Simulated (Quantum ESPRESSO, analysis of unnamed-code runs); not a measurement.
**Vibrations at N_C in CaC2 (C2/m) from displaced atoms (Quantum ESPRESSO)**

Aim: the highest vibrational modes at N_C in CaC2 (C2/m), charge 0, from forces under small displacements. Model: a cell of 48 host atoms with 1 C taken out and 1 N put in.

Calculated with Quantum ESPRESSO 7.5; Quantum ESPRESSO plane-wave DFT, PBEsol, GBRV 1.5 PBEsol potentials; relaxation and finite-displacement force constants of a defect supercell.

## (1) Set-up

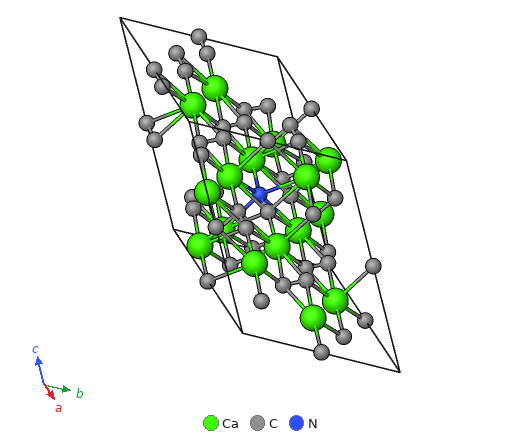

The starting structure, seen slightly off an axis (calcium green, carbon grey, nitrogen blue). Some periodic images of atoms are drawn too.

The cell holds 48 atoms: 16 Ca, 31 C and 1 N. Its edges and angles: a = 12.176 Å, b = 9.384 Å, c = 12.176 Å, α = 99.2°, β = 143.9°, γ = 95.2°. It derives from CaC2. Nearest the centre at fractional (0.470, 0.745, 0.275): N44 at 0.04 Å, C38 at 1.24 Å, Ca4 at 2.53 Å, Ca2 at 2.67 Å, Ca6 at 2.68 Å, Ca12 at 2.88 Å, Ca16 at 2.89 Å, C35 at 3.29 Å.

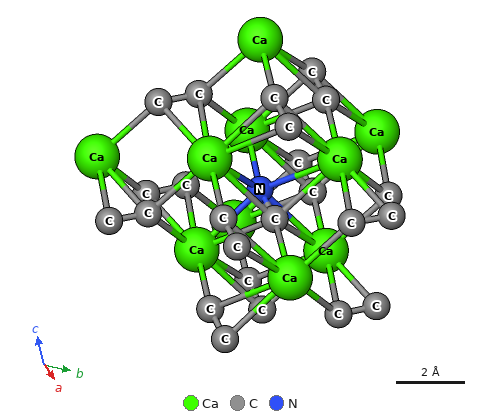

The atoms within 5 Å of the centre.

The host's cell was relaxed beforehand at this level; the supercell's shortest repeat is 7.6 Å, and it is sampled at the zone centre.

## (2) Relaxation

Harmonic modes want a structure without forces; the start is slightly displaced and has no symmetry.

Input file pw.in:

```
&CONTROL
  calculation = 'relax'
  prefix = 'pwscf'
  outdir = './tmp'
  pseudo_dir = './pseudo'
  tprnfor = .true.
  disk_io = 'low'
  nstep = 90
  forc_conv_thr = 0.00047
  etot_conv_thr = 0.0001
/
&SYSTEM
  ibrav = 0
  nat = 48
  ntyp = 3
  ecutwfc = 45
  ecutrho = 360
  nbnd = 153
  occupations = 'smearing'
  smearing = 'fd'
  degauss = 0.00073499
  nspin = 2
  starting_magnetization(1) = 0.05
  starting_magnetization(2) = 0.125
  starting_magnetization(3) = 0.1
  tot_magnetization = 1
  nosym = .true.
/
&ELECTRONS
  conv_thr = 5d-08
  electron_maxstep = 100
  mixing_beta = 0.3
/
&IONS
  ion_dynamics = 'bfgs'
/
ATOMIC_SPECIES
Ca    40.0780 ca_pbesol_v1.uspp.F.UPF
C     12.0110 c_pbesol_v1.2.uspp.F.UPF
N     14.0070 n_pbesol_v1.2.uspp.F.UPF
CELL_PARAMETERS bohr
 -17.3904477931    7.1339480118   13.2689422873
   9.3289460027   -7.1339480118   13.2865401401
  17.3904477931    7.1339480118  -13.2689422873
ATOMIC_POSITIONS bohr
Ca     4.9570188128    3.5231282432   -3.3473096519
Ca    18.3861436428    3.5606396204   -3.2417431258
Ca    11.7129888649    7.1556114018   -3.2719930515
Ca     7.6365509880    0.0437258302   10.0285958846
Ca     5.0404535094   10.7246471788   -3.2804075934
Ca     0.9548507688    3.5652960889   10.0175497192
Ca    -5.7274346724    7.1263519549    9.9860802411
Ca     7.6311837262    7.1304735858   10.0228923451
Ca     1.7181105809    0.0102220229    3.2863380157
Ca    15.0409017972    0.0821972596    3.2473338475
Ca     8.3618095561    3.5704380093    3.2616568684
Ca     4.3374741986   -3.5672848157   16.5300000538
Ca     1.6765626550    7.1575554348    3.2757813421
Ca    -2.3184800545    0.0543423396   16.6050313051
Ca    -9.0200974895    3.5242157825   16.5603521362
Ca     4.3757894800    3.5413014904   16.5624016501
C      9.5272050066    3.5763708647   -5.7020860917
C      5.5389644313   -3.5757199797    7.5373563897
C     -1.1866572976   -0.0093233713    7.5343620112
C     12.1303462998   -0.0307106764    7.4596888820
C     -7.8529015217    3.5970428457    7.4394686016
C      5.4978703602    3.5818074913    7.5369199454
C     -1.1989715990    7.1049926092    7.5271818371
C     -5.2601578972   -0.0060674508   20.7897812573
C     14.5896174179    7.1363211531   -7.4487838433
C     10.5205009080   -0.0284568224    5.8719122796
C      3.8320303304    3.5788617946    5.7604786559
C     17.2442287258    3.5991892280    5.8025173577
C     -2.8319714071    7.1591260009    5.7641374833
C     10.5155751539    7.0799908333    5.7803466002
C      3.8122013995   10.7243077990    5.8254631791
C     -0.1341871189    3.5835126402   19.0584085136
C      5.7859078046    0.0468943595    0.7473148649
C     19.1998753354    0.0152376258    0.7975309589
C     -0.9250314778    3.5899445619    0.8071738931
C     12.4457786024    3.5110789888    0.8462940620
C      5.7774308923    7.1113678477    0.7554240581
C      1.7859405263   -0.0354235037   14.0369681349
C     -0.8705506501   10.7126756393    0.7935218636
C     -4.9150856233    3.5312501962   14.0262761405
C     14.2680501909    3.5616636344   -0.7849623834
C     10.1728124572   -3.5723436088   12.5187419499
C      7.5928509637    7.0889140382   -0.8169247386
N      3.5409157428    0.0393096338   12.4441674602
C     -3.1487242510    3.5245464783   12.4997165743
C     10.2348725488    3.5556967223   12.5327162002
C     -9.7775167803    7.1490549524   12.4785898583
C      3.5895836228    7.1563720350   12.4952853882
K_POINTS gamma
```

Run with:

```
> OMP_NUM_THREADS=1 mpirun -n 4 pw.x -in pw.in > pw.out
```

Log:

```text
[shortened: banners, details of potentials and solvers, and blank lines are left out]
     gamma-point specific algorithms are used
     one sub-group per band group will be used
     scalapack distributed-memory algorithm (size of sub-group:  2*  2 procs)
     bravais-lattice index     =            0
     lattice parameter (alat)  =      23.0084  a.u.
     unit-cell volume          =    5062.8791 (a.u.)^3
     number of atoms/cell      =           48
     number of atomic types    =            3
     number of electrons       =       289.00 (up: 145.00, down: 144.00)
     number of Kohn-Sham states=          153
     kinetic-energy cutoff     =      45.0000  Ry
     charge density cutoff     =     360.0000  Ry
     scf convergence threshold =      5.0E-08
     mixing beta               =       0.3000
     number of iterations used =            8  plain     mixing
     energy convergence thresh.=      1.0E-04
     force convergence thresh. =      4.7E-04
     Exchange-correlation= SLA  PW   PSX  PSC
                           (   1   4  10   8   0   0   0)
     nstep                     =           90
     crystal axes: (cart. coord. in units of alat)
               a(1) = (  -0.755831   0.310059   0.576700 )
               a(2) = (   0.405459  -0.310059   0.577465 )
               a(3) = (   0.755831   0.310059  -0.576700 )
     PseudoPot. # 1 for Ca read from file:
     ca_pbesol_v1.uspp.F.UPF
     Pseudo is Ultrasoft + core correction, Zval = 10.0
[...]
PseudoPot. # 2 for C  read from file:
     c_pbesol_v1.2.uspp.F.UPF
     Pseudo is Ultrasoft + core correction, Zval =  4.0
     PseudoPot. # 3 for N  read from file:
     n_pbesol_v1.2.uspp.F.UPF
     Pseudo is Ultrasoft + core correction, Zval =  5.0
     atomic species   valence    mass     pseudopotential
     Ca               10.00    40.07800     Ca( 1.00)
     C                 4.00    12.01100     C ( 1.00)
     N                 5.00    14.00700     N ( 1.00)
     Starting magnetic structure
     atomic species   magnetization
     Ca              0.050
     C               0.125
     N               0.100
     No symmetry found
     site n.     atom                  positions (alat units)
         1        Ca     tau(   1) = (   0.2154440   0.1531237  -0.1454822  )
         2        Ca     tau(   2) = (   0.7991063   0.1547540  -0.1408940  )
         3        Ca     tau(   3) = (   0.5090748   0.3110002  -0.1422087  )
         4        Ca     tau(   4) = (   0.3319030   0.0019004   0.4358670  )
[...]
number of k points=     1  Fermi-Dirac smearing, width (Ry)=  0.0007
                       cart. coord. in units 2pi/alat
        k(    1) = (   0.0000000   0.0000000   0.0000000), wk =   1.0000000
     Dense  grid:   292023 G-vectors     FFT dimensions: ( 144, 108, 144)
     Smooth grid:   103267 G-vectors     FFT dimensions: ( 100,  75, 100)
     Generating pointlists ...
     new r_m :   0.0849 (alat units)  1.9544 (a.u.) for type    1
     new r_m :   0.0405 (alat units)  0.9327 (a.u.) for type    2
     new r_m :   0.0425 (alat units)  0.9781 (a.u.) for type    3
     starting charge     288.9159, renormalised to     289.0000
     Self-consistent Calculation
     iteration #  1     ecut=    45.00 Ry     beta= 0.30
     total energy              =   -1572.78491151 Ry
     estimated scf accuracy    <       7.61457470 Ry
     total magnetization       =     1.00 Bohr mag/cell
     absolute magnetization    =     2.04 Bohr mag/cell
     iteration #  2     ecut=    45.00 Ry     beta= 0.30
     total energy              =   -1572.70060837 Ry
     estimated scf accuracy    <       1.47436849 Ry
     total magnetization       =     1.00 Bohr mag/cell
[...]
[... 185 further cycles ...]
[...]
iteration #  6     ecut=    45.00 Ry     beta= 0.30
     total energy              =   -1573.11117054 Ry
     estimated scf accuracy    <          9.9E-10 Ry
     total magnetization       =     1.00 Bohr mag/cell
     absolute magnetization    =     1.11 Bohr mag/cell
     iteration #  7     ecut=    45.00 Ry     beta= 0.30
     Magnetic moment per site  (integrated on atomic sphere of radius R)
     atom   1 (R=0.085)  charge=  7.8225  magn=  0.0001
     atom   2 (R=0.085)  charge=  7.8325  magn=  0.0202
     atom   3 (R=0.085)  charge=  7.8243  magn= -0.0003
     atom   4 (R=0.085)  charge=  7.8193  magn=  0.0123
[...]
End of self-consistent calculation
 ------ SPIN UP ------------
          k = 0.0000 0.0000 0.0000 ( 12900 PWs)   bands (ev):
   -33.6713 -33.6040 -33.5842 -33.5810 -33.5614 -33.5386 -33.5261 -33.5131
   -33.4795 -33.4723 -33.4569 -33.4534 -33.4476 -33.4463 -33.4448 -33.4278
   -14.9491 -14.8560 -14.8370 -14.8243 -14.8137 -14.8086 -14.7859 -14.7697
   -14.7507 -14.7453 -14.7295 -14.7258 -14.7178 -14.7170 -14.7015 -14.6978
[...]
8.3798
 ------ SPIN DOWN ----------
          k = 0.0000 0.0000 0.0000 ( 12900 PWs)   bands (ev):
   -33.6589 -33.5858 -33.5649 -33.5619 -33.5410 -33.5262 -33.5231 -33.5130
   -33.4798 -33.4726 -33.4567 -33.4534 -33.4476 -33.4448 -33.4398 -33.4221
   -14.9217 -14.8516 -14.8253 -14.8076 -14.7964 -14.7887 -14.7632 -14.7577
   -14.7351 -14.7302 -14.7194 -14.7154 -14.7079 -14.6976 -14.6948 -14.6848
[...]
8.4491
     the spin up/dw Fermi energies are     7.2640    5.9041 ev
!    total energy              =   -1573.11117054 Ry
     estimated scf accuracy    <          1.3E-10 Ry
     smearing contrib. (-TS)   =      -0.00000414 Ry
     internal energy E=F+TS    =   -1573.11116640 Ry
     The total energy is F=E-TS. E is the sum of the following terms:
     one-electron contribution =    -488.98234791 Ry
     hartree contribution      =     338.64451328 Ry
     xc contribution           =    -302.34561002 Ry
     ewald contribution        =   -1120.42772176 Ry
     total magnetization       =     1.00 Bohr mag/cell
     absolute magnetization    =     1.11 Bohr mag/cell
     convergence has been achieved in   7 iterations
     Forces acting on atoms (cartesian axes, Ry/au):
     atom    1 type  1   force =     0.00002136   -0.00003398    0.00005052
     atom    2 type  1   force =    -0.00034160   -0.00004032   -0.00030004
     atom    3 type  1   force =     0.00003046    0.00006115   -0.00001820
     atom    4 type  1   force =     0.00006593   -0.00009450   -0.00036466
[...]
Total force =     0.002304     Total SCF correction =     0.000024
     Energy error            =      8.7E-06 Ry
     Gradient error          =      5.2E-04 Ry/Bohr
     number of scf cycles    =  21
     number of bfgs steps    =  19
     energy             old  =   -1573.1111618320 Ry
     energy             new  =   -1573.1111705436 Ry
     CASE: energy            _new < energy            _old
     new trust radius        =       0.0013463578 bohr
     new conv_thr            =       0.0000000005 Ry
ATOMIC_POSITIONS (bohr)
Ca               5.0029183762        3.5665381742       -3.2909950862
Ca              18.3640817466        3.4915905158       -3.2246499428
Ca              11.6880716360        7.1306444009       -3.2461859856
Ca               7.5810946940        0.0045922800       10.0899456341
[...]
Generating pointlists ...
     Self-consistent Calculation
     iteration #  1     ecut=    45.00 Ry     beta= 0.30
     total energy              =   -1573.11117668 Ry
     estimated scf accuracy    <       0.00000194 Ry
     total magnetization       =     1.00 Bohr mag/cell
     absolute magnetization    =     1.11 Bohr mag/cell
     iteration #  2     ecut=    45.00 Ry     beta= 0.30
     total energy              =   -1573.11117670 Ry
     estimated scf accuracy    <       0.00000055 Ry
     total magnetization       =     1.00 Bohr mag/cell
[...]
iteration #  6     ecut=    45.00 Ry     beta= 0.30
     total energy              =   -1573.11117676 Ry
     estimated scf accuracy    <          7.4E-10 Ry
     total magnetization       =     1.00 Bohr mag/cell
     absolute magnetization    =     1.11 Bohr mag/cell
     iteration #  7     ecut=    45.00 Ry     beta= 0.30
     Magnetic moment per site  (integrated on atomic sphere of radius R)
     atom   1 (R=0.085)  charge=  7.8225  magn=  0.0001
     atom   2 (R=0.085)  charge=  7.8325  magn=  0.0203
     atom   3 (R=0.085)  charge=  7.8243  magn= -0.0003
     atom   4 (R=0.085)  charge=  7.8193  magn=  0.0123
[...]
End of self-consistent calculation
 ------ SPIN UP ------------
          k = 0.0000 0.0000 0.0000 ( 12900 PWs)   bands (ev):
   -33.6715 -33.6036 -33.5839 -33.5809 -33.5610 -33.5391 -33.5264 -33.5133
   -33.4795 -33.4719 -33.4568 -33.4534 -33.4476 -33.4459 -33.4448 -33.4281
   -14.9486 -14.8562 -14.8368 -14.8241 -14.8138 -14.8087 -14.7856 -14.7698
   -14.7507 -14.7452 -14.7295 -14.7259 -14.7180 -14.7170 -14.7015 -14.6979
[...]
8.3802
 ------ SPIN DOWN ----------
          k = 0.0000 0.0000 0.0000 ( 12900 PWs)   bands (ev):
   -33.6591 -33.5854 -33.5648 -33.5617 -33.5405 -33.5265 -33.5236 -33.5132
   -33.4798 -33.4722 -33.4567 -33.4534 -33.4476 -33.4448 -33.4394 -33.4224
   -14.9212 -14.8518 -14.8251 -14.8074 -14.7965 -14.7888 -14.7633 -14.7575
   -14.7352 -14.7302 -14.7194 -14.7154 -14.7080 -14.6975 -14.6949 -14.6847
[...]
8.4493
     the spin up/dw Fermi energies are     7.2652    5.9043 ev
!    total energy              =   -1573.11117676 Ry
     estimated scf accuracy    <          1.3E-10 Ry
     smearing contrib. (-TS)   =      -0.00000432 Ry
     internal energy E=F+TS    =   -1573.11117244 Ry
     The total energy is F=E-TS. E is the sum of the following terms:
     one-electron contribution =    -488.96862801 Ry
     hartree contribution      =     338.63802061 Ry
     xc contribution           =    -302.34570190 Ry
     ewald contribution        =   -1120.43486314 Ry
     total magnetization       =     1.00 Bohr mag/cell
     absolute magnetization    =     1.11 Bohr mag/cell
     convergence has been achieved in   7 iterations
     Forces acting on atoms (cartesian axes, Ry/au):
     atom    1 type  1   force =     0.00009403   -0.00001352    0.00010000
     atom    2 type  1   force =    -0.00023932    0.00001196   -0.00018966
     atom    3 type  1   force =    -0.00001101    0.00005625    0.00004475
     atom    4 type  1   force =    -0.00000563   -0.00006582   -0.00022293
[...]
Total force =     0.001727     Total SCF correction =     0.000027
     Energy error            =      6.2E-06 Ry
     Gradient error          =      4.1E-04 Ry/Bohr
     bfgs converged in  22 scf cycles and  20 bfgs steps
     (criteria: energy <  1.0E-04 Ry, force <  4.7E-04 Ry/Bohr)
     End of BFGS Geometry Optimization
     Final energy             =   -1573.1111767560 Ry
Begin final coordinates
ATOMIC_POSITIONS (bohr)
Ca               5.0029183762        3.5665381742       -3.2909950862
Ca              18.3640817466        3.4915905158       -3.2246499428
Ca              11.6880716360        7.1306444009       -3.2461859856
Ca               7.5810946940        0.0045922800       10.0899456341
[...]
End final coordinates
   JOB DONE.
```

Wall time 17 min (4 MPI ranks of Arm Neoverse V2, shared host); peak memory 1.7 GiB; 67 min of CPU time.

[end of part 1 of 2]

[Logs are printed without paths, hosts, clocks, repeated set-up lines and the standing remarks that a program may print on its own settings, such as how far it seeks lower states.]

[Hosts, paths, dates, database ids (printed as entryN), source tags and the programs' standing remarks are cut or masked in the printed files.]
